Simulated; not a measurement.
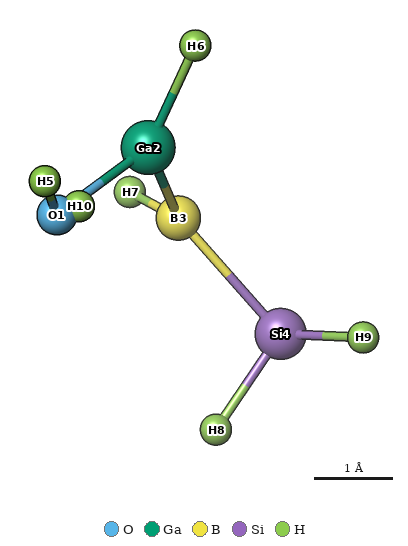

**Figure 1.** The input geometry (ball-and-stick view, seen at a tilt; atoms are numbered from 1 in the order of the input). Sticks mark near contacts. Bond lengths as drawn: B–Ga 2.07 Å, B–H 1.20 Å, B–Si 2.00 Å, Ga–H 1.57 Å, Ga–O 1.80 Å, H–O 0.30 to 0.96 Å and H–Si 1.49 to 1.50 Å.

# Single-point calculation of GaBSiH6O (charge +1)

GaBSiH6O, charge +1, multiplicity 2, computed with UKS CAM-B3LYP-d3bjatm/cc-pVDZ.

Some settings of this run were made unusual or wrong on purpose. The geometry comes from this level: PBE0-D4/def2-TZVP.

The input
```yaml
crystal:
  periodic: [false, false, false]
  atoms:
    - {symbol: O, position_ang: [-2.054448, 1.247184, -1.209269]}
    - {symbol: Ga, position_ang: [-0.761045, 1.482706, 0.016001]}
    - {symbol: B, position_ang: [0.897792, 0.263018, -0.214295]}
    - {symbol: Si, position_ang: [0.991712, -1.621677, 0.460486]}
    - {symbol: H, position_ang: [-2.815744, 1.815455, -1.075667]}
    - {symbol: H, position_ang: [-1.075494, 2.556964, 1.123411]}
    - {symbol: H, position_ang: [1.843583, 0.671148, -0.826783]}
    - {symbol: H, position_ang: [0.549085, -2.437768, -0.711729]}
    - {symbol: H, position_ang: [0.065433, -1.911143, 1.589540]}
    - {symbol: H, position_ang: [-2.004448, 1.247184, -0.909269]}
basis:
  gaussian: {orbitals: cc-pVDZ}
total_charge: 1
magnetization: {spin_polarized: true, initial_magnetization: 1}
hamiltonian: {xc: {name: CAM-B3LYP}, dispersion: d3bjatm}
accuracy: high
```

Hardware: 4 threads of Arm Neoverse V2, 23 GiB of memory available, shared host.

Run as:
```bash
dft run in.yaml --threads 4 --pin off --events-out ev --progress --plain --max-ram 10444MiB
```

What the program printed
```
Functional definition: CAM-B3LYP
  name "CAM-B3LYP"
  cite "Yanai, Tew & Handy, Chem. Phys. Lett. 393, 51 (2004) doi:10.1016/j.cplett.2004.06.011"
  cite "Iikura, Tsuneda, Yanai & Hirao, J. Chem. Phys. 115, 3540 (2001) doi:10.1063/1.1383587"
  cite "Becke, Phys. Rev. A 38, 3098 (1988) doi:10.1103/PhysRevA.38.3098"
  cite "Lee, Yang & Parr, Phys. Rev. B 37, 785 (1988) doi:10.1103/PhysRevB.37.785"
  cite "Vosko, Wilk & Nusair, Can. J. Phys. 58, 1200 (1980) doi:10.1139/p80-159"
  parameter alpha = 0.19
  parameter beta = 0.46
  parameter omega = 0.33/bohr
  parameter ac = 0.81
  # Exact exchange under (alpha + beta erf(omega r))/r, Becke's under what is left of 1/r.
  exchange = (1 - alpha - beta)*b88_x + beta*b88_x_sr(omega) + alpha*exact_x + beta*exact_x_lr(omega)
  correlation = (1 - ac)*vwn5_c + ac*lyp_c
2347 factors; integrals over basis functions are off by at most 4.6e-9 eV
509 factors; integrals over basis functions are off by at most 1.9e-9 eV
mean field evaluation 1: about -62945.2656 eV, gradient 7.7e1 eV
mean field evaluation 2: about -62932.0617 eV, gradient 9.5e1 eV
mean field evaluation 4: about -62965.2240 eV, gradient 3.0e0 eV
mean field evaluation 8: about -62965.5744 eV, gradient 5.7e-1 eV
mean field evaluation 16: about -62965.6022 eV, gradient 1.8e-2 eV
mean field evaluation 32: about -62965.6022 eV, gradient 1.6e-6 eV
mean field -62965.60223463 eV, -2313.9432025045 hartree, gradient 5.8e-8 eV, S^2 0.761652; 2 other end points of the search recorded, 0 dependent functions left out
reference -62965.60225689 eV, -2313.9432033226 hartree; 32, 31 occupied and 71, 72 virtual orbitals, 2347 factors
Total energy: -62965.77919053 eV, -2313.9497055139 hartree
```

Outcome

| quantity | value |
| --- | --- |
| outcome | converged |
| total energy | −62965.7792 eV |
| mean-field energy | −62965.6023 eV |
| dispersion energy | −0.1769 eV |
| ⟨S²⟩ | 0.762 |
| SCF solution under orbital rotations | stable |
| wall time | 9.5 s (CPU time 35 s) |
| peak memory | 0.8 GiB |

What went wrong

A setting was made wrong on purpose: two atoms are placed far too close. The run converged all the same; its numbers are those of the faulty input and shouldn't be used.
